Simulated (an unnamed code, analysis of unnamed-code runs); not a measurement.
## V_F (F centre) (0) in a 64-atom cell of LiF (Fm-3m)

Aim: the structure, spin and electronic states of V_F (F centre) in LiF (Fm-3m) with charge 0. The model is a cell of 64 host atoms with 1 F taken out.

Program: the unnamed code. Level of theory: plane-wave PAW DFT, PBE; relaxation and single points of a defect supercell. Results are calculated unless marked as measured.

## Step 1: The starting structure

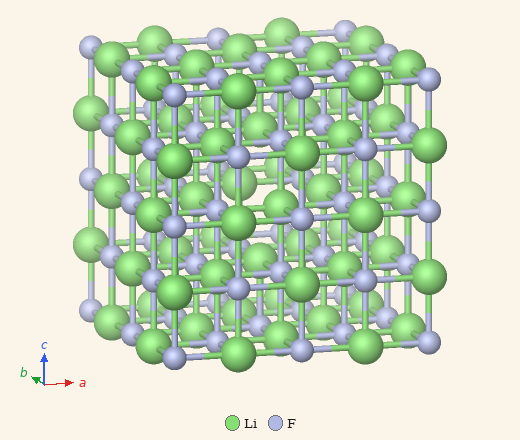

Start, viewed slightly off an axis; lithium green, fluorine light blue. Some periodic images of atoms are drawn too.

The cell holds 63 atoms: 32 Li and 31 F. Cell: a = 8.135 Å, b = 8.135 Å, c = 8.135 Å, α = 90.0°, β = 90.0°, γ = 90.0°. It derives from LiF (space group Fm-3m). Nearest the centre at fractional (0.250, 0.500, 0.500): Li12 at 2.03 Å, Li27 at 2.03 Å, Li28 at 2.03 Å, Li19 at 2.03 Å, Li25 at 2.03 Å, Li56 at 2.03 Å, F14 at 2.88 Å, F8 at 2.88 Å.

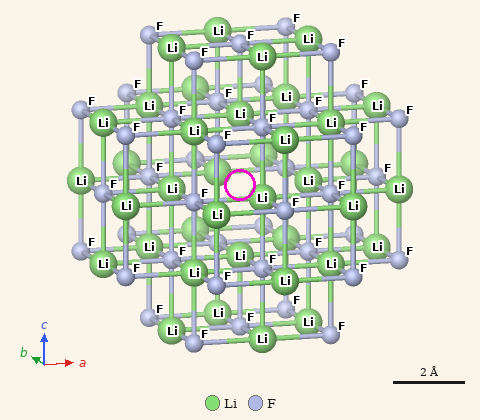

The atoms within 5 Å of the centre. A ring marks the centre wherever it is empty.

As a file:

```xyz
63
Lattice="8.1350 0.0000 0.0000 0.0000 8.1350 0.0000 0.0000 0.0000 8.1350" Properties=species:S:1:pos:R:3 pbc="T T T"
Li    0.0000    0.0000    0.0000
Li    0.0000    2.0337    2.0337
Li    2.0337    0.0000    2.0337
Li    2.0337    2.0337    0.0000
F     0.0000    0.0000    2.0337
F     0.0000    2.0337    0.0000
F     2.0337    0.0000    0.0000
F     2.0337    2.0337    2.0337
Li    0.0000    0.0000    4.0675
Li    0.0000    2.0337    6.1012
Li    2.0337    0.0000    6.1012
Li    2.0337    2.0337    4.0675
F     0.0000    0.0000    6.1012
F     0.0000    2.0337    4.0675
F     2.0337    0.0000    4.0675
F     2.0337    2.0337    6.1012
Li    0.0000    4.0675    0.0000
Li    0.0000    6.1012    2.0337
Li    2.0337    4.0675    2.0337
Li    2.0337    6.1012    0.0000
F     0.0000    4.0675    2.0337
F     0.0000    6.1012    0.0000
F     2.0337    4.0675    0.0000
F     2.0337    6.1012    2.0337
Li    0.0000    4.0675    4.0675
Li    0.0000    6.1012    6.1012
Li    2.0337    4.0675    6.1012
Li    2.0337    6.1012    4.0675
F     0.0000    4.0675    6.1012
F     0.0000    6.1012    4.0675
F     2.0337    6.1012    6.1012
Li    4.0675    0.0000    0.0000
Li    4.0675    2.0337    2.0337
Li    6.1012    0.0000    2.0337
Li    6.1012    2.0337    0.0000
F     4.0675    0.0000    2.0337
F     4.0675    2.0337    0.0000
F     6.1012    0.0000    0.0000
F     6.1012    2.0337    2.0337
Li    4.0675    0.0000    4.0675
Li    4.0675    2.0337    6.1012
Li    6.1012    0.0000    6.1012
Li    6.1012    2.0337    4.0675
F     4.0675    0.0000    6.1012
F     4.0675    2.0337    4.0675
F     6.1012    0.0000    4.0675
F     6.1012    2.0337    6.1012
Li    4.0675    4.0675    0.0000
Li    4.0675    6.1012    2.0337
Li    6.1012    4.0675    2.0337
Li    6.1012    6.1012    0.0000
F     4.0675    4.0675    2.0337
F     4.0675    6.1012    0.0000
F     6.1012    4.0675    0.0000
F     6.1012    6.1012    2.0337
Li    4.0675    4.0675    4.0675
Li    4.0675    6.1012    6.1012
Li    6.1012    4.0675    6.1012
Li    6.1012    6.1012    4.0675
F     4.0675    4.0675    6.1012
F     4.0675    6.1012    4.0675
F     6.1012    4.0675    4.0675
F     6.1012    6.1012    6.1012
```

The host's dielectric constants go in as inputs: 2.05 for the electrons alone, 11.08 with the ions, from a response run on this crystal (DFPT, PBE) at that run's own cell.

The cell's shortest repeat is 8.1 Å.

The run is spin-polarised, with the moment locked to 1 μB.

## Step 2: Relaxation, PBE

Random displacements of about 0.05 Å break the site symmetry at the start, so that the relaxation can reach a distorted minimum if there is one. Forces are taken at the zone centre alone. The electron count is odd, so at least one spin is unpaired; this run locks the moment at 1 μB.

File q0_M1.relax_smeared/input.yaml:

```yaml
crystal:
  lattice:
    - [4.06748282, 0.0, 0.0]
    - [0.0, 4.06748282, 0.0]
    - [0.0, 0.0, 4.06748282]
  atoms:
    - { symbol: Li, position: [0.0, 0.0, 0.0] }
    - { symbol: Li, position: [0.0, 0.5, 0.5] }
    - { symbol: Li, position: [0.5, 0.0, 0.5] }
    - { symbol: Li, position: [0.5, 0.5, 0.0] }
    - { symbol: F, position: [0.0, 0.0, 0.5] }
    - { symbol: F, position: [0.0, 0.5, 0.0] }
    - { symbol: F, position: [0.5, 0.0, 0.0] }
    - { symbol: F, position: [0.5, 0.5, 0.5] }
  supercell: [2, 2, 2]
  defects: [{ vacancy: 30 }]
basis:
  ecutwfc: 420
  xc_grid: 2
hamiltonian:
  xc: pbe
kpoints:
  mp_grid: { grid: [1, 1, 1] }
magnetization:
  spin_polarized: true
  initial_magnetization: 1
  spin_locking: { lock_magnetization: hard }
scf:
  occupations: { method: fermi_dirac, width: 0.01 }
  max_iter: 80
output:
  forces: true
  charged_corrections: { epsilon: 2.05, static_epsilon: 11.08 }
relax:
  f_tol: 0.01
  max_steps: 80
  random_displacement: { amplitude: 0.05, seed: 7 }
checkpoint:
  write: "../q0_M1.relax_smeared.run"
  compress: false
  write_wavefunctions: true
  write_every: 100000
```

On the command line:

```
$ dft run input.yaml --threads 1 --pin off --max-ram 7536MiB --backend cpu --events-out ev --progress --plain --runs-dir out
```

Numbers of over 12 decimals in the logs are rounded to 6 here.

The program printed:

```text
[... repeated set-up lines and file paths are left out, and long positions are rounded to six places ...]
Engine: dft, x86_64-unknown-linux-gnu
Pseudopotentials: kind: paw
Pseudopotential: Li, paw, valence charge 3, recommended cutoff 420 eV (normal), Li.paw
Pseudopotential: F, paw, valence charge 7, recommended cutoff 420 eV (normal), F.paw
Functional definition: PBE
  parameter kappa = 0.804
  parameter beta = 0.066725
  exchange = pbe_x(kappa = kappa, mu = beta*pi^2/3)
  correlation = pbe_c(beta = beta)
Crystal: 63 atoms, lattice volume = 538.353 Å³
Basis set: ecut = 420 eV, 10443 PW (Γ), exchange–correlation on 120×120×120 points (8 copies of the dense FFT grid, shifted against one another)
Bands: 220, of which v1, the nominal top of the filled ones, is band 157 counted from 1 (156 counted from 0)
Symmetry: 1 space group operations
k-points: 1
Non-local potential: Li, projectors of the file, l = 0: 3, l = 1: 2, l = 2: 1
Non-local potential: F, projectors of the file, l = 0: 2, l = 1: 2, l = 2: 1
PAW form: soft (Blöchl's): semilocal exchange-correlation on the pseudo side does not see the compensation charge
PAW one-centre angular grid: Li, 110 points (default); XC on 64 Gauss nodes
PAW one-centre angular grid: F, 110 points (default); XC on 64 Gauss nodes
Initial density: superposition of atomic densities (chi_scale 0.1, normalization cell, long waves kept (reshape's long-wave potential 0.35 eV rms))
Starting moments: Σ|m| = 1 μB on 63 of 63 sites
Initial wavefunctions: pseudopotential atomic-orbital guess
Functional: x = pbe(κ = 0.804, μ = 0.219515), c = pbe(β = 0.066725)
SCF iter   1: F=—  HF=-31704.365930 eV  |F-HF|=—  |Δ(HF+E_count)|=         —  Δρ=3.06e-2 (↑2.85e-2 ↓3.06e-2)  dr2=1.11e1  dr2_m=9.47e-2  M=1.000 μB ∫|m|=1.023 μB  β_m=0.30  ethr=3.10e-3  ⟨swp⟩=5.0  Hψ=1718  notcnv=0  defer=58
preconditioner: auto → Resta (q_TF=auto, 2.493 Å⁻¹)  ε∞=2.8  [insulator: Δε(μ)=3.742 eV  Ē_g=18.926 eV  σ=0.010 eV  W_gap=1.00  n_scr=146 (ndim 8)  ℏωp=25.3 eV  f_vac=0.000  D(μ)=0.00/eV (n_scr^D=0)  ε∞_Penn≈2.8]
spin=Collinear: Resta preconditioning applied to the charge; magnetization (m = ρ↑ − ρ↓) channel mixes plain (no charge-response kernel on spin).
SCF iter   2: F=—  HF=-31704.138496 eV  |F-HF|=—  |Δ(HF+E_count)|=   2.27e-1  Δρ=2.13e-2 (↑1.96e-2 ↓2.13e-2)  dr2=5.35e0  dr2_m=5.16e-2  M=1.000 μB ∫|m|=1.021 μB  β_m=0.60  ethr=3.10e-3  ⟨swp⟩=2.0  Hψ=515  notcnv=0  defer=118
SCF iter   3: F=—  HF=-31704.439549 eV  |F-HF|=—  |Δ(HF+E_count)|=   3.01e-1  Δρ=6.16e-3 (↑6.16e-3 ↓6.10e-3)  dr2=5.28e-1  dr2_m=1.13e-3  M=1.000 μB ∫|m|=1.016 μB  β_m=0.60  ethr=1.71e-3  ⟨swp⟩=4.0  Hψ=842  notcnv=0  defer=114
SCF iter   4: F=—  HF=-31704.410132 eV  |F-HF|=—  |Δ(HF+E_count)|=   2.94e-2  Δρ=1.28e-3 (↑1.17e-3 ↓1.28e-3)  dr2=1.55e-2  dr2_m=2.48e-4  M=1.000 μB ∫|m|=1.015 μB  β_m=0.80  ethr=1.69e-4  ⟨swp⟩=3.5  Hψ=587  notcnv=0  defer=110
SCF iter   5: F=—  HF=-31704.453523 eV  |F-HF|=—  |Δ(HF+E_count)|=   4.34e-2  Δρ=2.95e-4 (↑2.88e-4 ↓2.95e-4)  dr2=1.21e-3  dr2_m=3.69e-6  M=1.000 μB ∫|m|=1.014 μB  β_m=0.78  ethr=4.96e-6  ⟨swp⟩=3.5  Hψ=654  notcnv=0  defer=110
SCF iter   6: F=—  HF=-31704.454200 eV  |F-HF|=—  |Δ(HF+E_count)|=   6.77e-4  Δρ=1.43e-4 (↑1.43e-4 ↓1.40e-4)  dr2=2.51e-4  dr2_m=4.33e-7  M=1.000 μB ∫|m|=1.014 μB  β_m=0.69  ethr=3.86e-7  ⟨swp⟩=2.5  Hψ=704  notcnv=0  defer=110
SCF iter   7: F=—  HF=-31704.454164 eV  |F-HF|=—  |Δ(HF+E_count)|=   3.60e-5  Δρ=2.23e-5 (↑2.23e-5 ↓1.91e-5)  dr2=6.26e-6  dr2_m=1.64e-7  M=1.000 μB ∫|m|=1.014 μB  β_m=0.85  ethr=8.02e-8  ⟨swp⟩=2.0  Hψ=583  notcnv=0  defer=110
SCF iter   8: F=-31704.454168 eV  HF=-31704.454168 eV  |F-HF|=2.06e-7  |Δ(HF+E_count)|=   3.45e-6  Δρ=6.16e-6 (↑5.95e-6 ↓6.16e-6)  dr2=6.13e-7  dr2_m=3.28e-9  M=1.000 μB ∫|m|=1.014 μB  ethr=7.99e-10  ⟨swp⟩=3.0  Hψ=1054  notcnv=0
SCF 1 converged in 8 iterations: F = -31704.454168 eV  dr2 = 6.13e-7
  greatest PAW one-centre occupation: 1.000 electrons in one spin orbital (limit 2), on the Li atom at site 55 (counted from 0), in its partial waves of l = 0
relax step   1: F+E_penalty+E_count = -31704.45416756 eV  Δ(F+E_penalty+E_count) = +0.000e0 eV  max|allowed force component| = 3.364e-1 eV/Å  Δτ_max = 0.0000 Å  (8 SCF iters, dr2 threshold 2.50e-6 eV, accepted)
[... the SCF cycles and remarks between the steps are left out from here to the last step ...]
relax step   2: F+E_penalty+E_count = -31704.64316915 eV  Δ(F+E_penalty+E_count) = -1.890e-1 eV  max|allowed force component| = 2.090e-1 eV/Å  Δτ_max = 0.0579 Å  (6 SCF iters, dr2 threshold 7.07e-6 eV, accepted)
relax step   3: F+E_penalty+E_count = -31704.77369994 eV  Δ(F+E_penalty+E_count) = -1.305e-1 eV  max|allowed force component| = 1.119e-2 eV/Å  Δτ_max = 0.0562 Å  (6 SCF iters, dr2 threshold 2.73e-6 eV, accepted)
SCF iter   1: F=—  HF=-31704.772905 eV  |F-HF|=—  |Δ(HF+E_count)|=         —  Δρ=1.73e-4 (↑1.58e-4 ↓1.73e-4)  dr2=2.40e-4  dr2_m=6.22e-7  M=1.000 μB ∫|m|=1.013 μB  β_m=0.30  ethr=8.93e-7  ⟨swp⟩=4.0  Hψ=950  notcnv=0  defer=110
SCF iter   2: F=—  HF=-31704.772944 eV  |F-HF|=—  |Δ(HF+E_count)|=   3.94e-5  Δρ=1.24e-4 (↑1.14e-4 ↓1.24e-4)  dr2=1.34e-4  dr2_m=3.37e-7  M=1.000 μB ∫|m|=1.013 μB  β_m=0.65  ethr=7.68e-8  ⟨swp⟩=1.0  Hψ=506  notcnv=0  defer=110
SCF iter   3: F=—  HF=-31704.772987 eV  |F-HF|=—  |Δ(HF+E_count)|=   4.28e-5  Δρ=1.33e-5 (↑1.32e-5 ↓1.33e-5)  dr2=2.56e-6  dr2_m=8.45e-10  M=1.000 μB ∫|m|=1.013 μB  β_m=0.64  ethr=4.29e-8  ⟨swp⟩=2.5  Hψ=562  notcnv=0  defer=110
SCF iter   4: F=—  HF=-31704.773992 eV  |F-HF|=—  |Δ(HF+E_count)|=   1.00e-3  Δρ=6.35e-6 (↑6.17e-6 ↓6.35e-6)  dr2=3.99e-7  dr2_m=5.42e-10  M=1.000 μB ∫|m|=1.013 μB  β_m=0.75  ethr=8.17e-10  ⟨swp⟩=2.0  Hψ=575  notcnv=0  defer=110
SCF iter   5: F=-31704.773992 eV  HF=-31704.773992 eV  |F-HF|=1.87e-8  |Δ(HF+E_count)|=   2.66e-7  Δρ=1.34e-6 (↑1.28e-6 ↓1.34e-6)  dr2=2.48e-8  dr2_m=4.06e-11  M=1.000 μB ∫|m|=1.013 μB  ethr=3.19e-11  ⟨swp⟩=3.0  Hψ=1074  notcnv=0
SCF 4 converged in 5 iterations: F = -31704.773992 eV  dr2 = 2.48e-8
relax step   4: F+E_penalty+E_count = -31704.77399179 eV  Δ(F+E_penalty+E_count) = -2.919e-4 eV  max|allowed force component| = 1.370e-3 eV/Å  Δτ_max = 0.0029 Å  (5 SCF iters, accepted)
NSCF: frozen V_eff on 1 k-points
the band table was solved once a step of the walk had ended and its energy, with any forces and stress, was formed, with the checks that follow a solve (1988 applications of the Hamiltonian). They found nothing against the state; [...]
SCF converged after 5 iterations
Magnetization: 1.0000 μB (157.0000 up, 156.0000 down)
Absolute magnetization: 1.0139 μB (∫|ρ↑−ρ↓|, with the PAW one-centre terms)
Spin contamination: 0.0006 ħ² per cell (⟨S²⟩ above its minimum at these occupations)
Per-site moments (μB) at R_I (Å): [(9.669099963103926e-5, 0.837626), (0.000199309, 0.837514), (0.000397959, 0.834385), [... 60 left out ...]
Free energy (F): -31704.773992 eV
Harris-Foulkes:  -31704.773992 eV  (|F-HF|=1.87e-8)
Internal energy: -31704.773992 eV  (E = F + TS)
E sigma→0 (E₀):  -31704.773992 eV
Fermi energy:    7.252344 (↑ 8.092929, ↓ 4.328008) eV
--- Per-component energies (eV) ---
  E_band       = -3834.811362
  E_kinetic    = 7161.612740
  E_local      = -20833.564975  (includes V_loc(G=0)·N_el)
  E_nonlocal   = 1216.345964
  E_hartree    = 7372.320686
  E_xc         = -2854.993598
  E_vxc        = -3662.011637  (∫ρ·V_xc dr)
  E_paw        = -6895.258919  (= ΣΔE_a)
  E_vpaw       = -2461.905538  (= ΣTr[D̂ρ^β])
  E_aug_tail   = 0.069322  (compensation charges beyond the density's cutoff)
  E_ewald      = -16871.305211
  E_smearing   = -0.000000  (= −TS)
  E_closure    = -0.000000  (closes the sum)
  Σ components = -31704.773992   (vs F -31704.773992, Δ=0.00e0)
--- Forces (eV/Å), atoms counted from 1 ---
  atom   1  Li     0.00005357     0.00009971     0.00015376
  atom   2  Li     0.00039718     0.00051970     0.00069370
  [... 5 atoms left out ...]
  atom   8  F     -0.00010530    -0.00095781    -0.00101485
  [... 3 atoms left out ...]
  atom  12  Li     0.00006716     0.00123702     0.00025659
  [... 1 atom left out ...]
  atom  14  F     -0.00098055    -0.00095469    -0.00033383
  [... 4 atoms left out ...]
  atom  19  Li    -0.00020808    -0.00004042     0.00128621
  [... 4 atoms left out ...]
  atom  24  F     -0.00013665     0.00097003    -0.00082604
  atom  25  Li     0.00100041     0.00023432     0.00006553
  [... 1 atom left out ...]
  atom  27  Li    -0.00000540     0.00015833    -0.00136432
  atom  28  Li    -0.00007058    -0.00091748     0.00000157
  [... 2 atoms left out ...]
  atom  31  F      0.00004802     0.00091103     0.00099892
  [... 24 atoms left out ...]
  atom  56  Li    -0.00104094     0.00010472     0.00019888
  [... 7 atoms left out ...]
  max |Σ_I F_I| component: 1.62e-3 eV/Å
--- Band table (eV) ---
  k-point 0 ↑: bands = ["-40.3386", "-40.3127", "-40.3126", "-40.3047", [... 212 left out ...] "17.7447", "17.7883", "17.7883", "17.7883"]
  k-point 0 ↓: bands = ["-40.3368", "-40.3112", "-40.3112", "-40.3037", [... 212 left out ...] "17.7480", "17.7931", "17.7932", "17.7932"]
--- Relaxed structure (4 steps of the walk, 4 accepted, 0 SCFs on fresh bases) ---
  F+E_penalty+E_count = -31704.77399179 eV   max|allowed force component| = 1.370e-3 eV/Å
  atoms:
    - { symbol: Li, position: [0.000134, -0.000761, -0.000161] }
    - { symbol: Li, position: [0.000948, 0.249664, 0.250261] }
    [... 5 atoms left out ...]
    - { symbol: F, position: [0.250523, 0.248361, 0.248967] }
    [... 3 atoms left out ...]
    - { symbol: Li, position: [0.250518, 0.243029, 0.499833] }
    [... 1 atom left out ...]
    - { symbol: F, position: [-0.000360, 0.248364, 0.499856] }
    [... 4 atoms left out ...]
    - { symbol: Li, position: [0.250533, 0.499245, 0.243627] }
    [... 4 atoms left out ...]
    - { symbol: F, position: [0.250527, 0.750124, 0.248961] }
    - { symbol: Li, position: [-0.005678, 0.499228, 0.499851] }
    [... 1 atom left out ...]
    - { symbol: Li, position: [0.250519, 0.499229, 0.756069] }
    - { symbol: Li, position: [0.250525, 0.755439, 0.499856] }
    [... 2 atoms left out ...]
    - { symbol: F, position: [0.250519, 0.750128, 0.750732] }
    [... 24 atoms left out ...]
    - { symbol: Li, position: [0.506726, 0.499237, 0.499839] }
    [... 7 atoms left out ...]
```

It took 20 s on 1 thread of AMD EPYC 9R45, shared host; peak memory 1 GiB.

Relaxation path:

```tsv
step	energy less that of the first step (eV)	largest force component (eV/Å)
1	0.0000	0.3364
2	-0.1890	0.2090
3	-0.3195	0.0112
4	-0.3198	0.0014
```

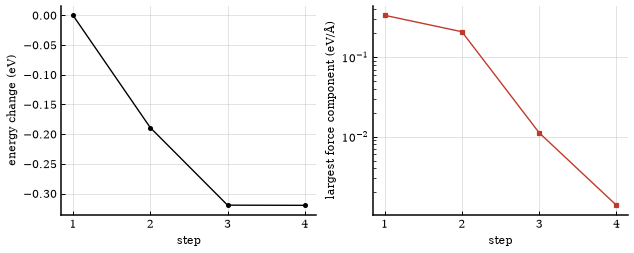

Energy and largest force along the relaxation.

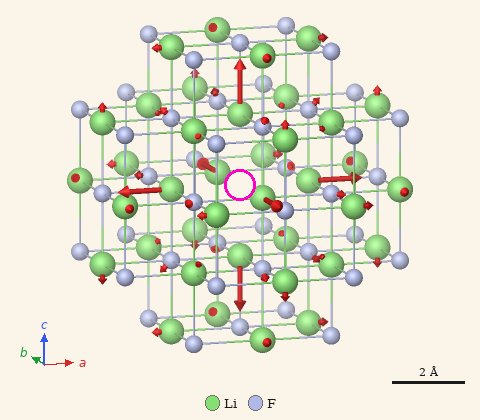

Displacements in the relaxation from the typed sites near the centre, exaggerated, the mean shift taken out; the longest in the cell stands for 0.05 Å. A ring marks the centre wherever it is empty.

The atoms that moved most (Å, from the sites as typed, ahead of the random displacement, the mean shift of all atoms taken out):

```tsv
atom	dx	dy	dz	length
Li19	0.000	0.000	-0.051	0.051
Li27	0.000	0.000	0.051	0.051
Li12	0.000	-0.051	0.000	0.051
Li56	0.050	0.000	0.000	0.050
Li25	-0.050	0.000	0.000	0.050
Li28	0.000	0.050	0.000	0.050
Li4	0.000	-0.011	0.000	0.011
Li50	0.000	0.000	-0.011	0.011
```

The largest force component ends at 0.0014 eV/Å, within the tolerance of 0.01 eV/Å. The energy fell by 0.32 eV, counted from the randomly displaced start.

Neighbours of the ideal centre at the end:

```tsv
atom	distance (Å)
Li28	2.078
Li25	2.080
Li27	2.083
Li19	2.086
Li56	2.088
Li12	2.090
F30	2.879
F31	2.881
F29	2.882
F24	2.883
F21	2.884
F61	2.885
F14	2.888
F60	2.888
F16	2.890
F52	2.890
```

[end of part 1 of 2]

[Logs are printed without paths, hosts, clocks, repeated set-up lines and the standing remarks that a program may print on its own settings, such as how far it seeks lower states.]

[Hosts, paths, dates, database ids (printed as entryN), source tags and the programs' standing remarks are cut or masked in the printed files.]

[A defect's name tells the site on which it was built; relaxed atoms can leave that site.]

[For some hosts the program warned that the k-mesh of the response run may be too coarse for force constants and the static dielectric constant; such warnings are not shown here.]
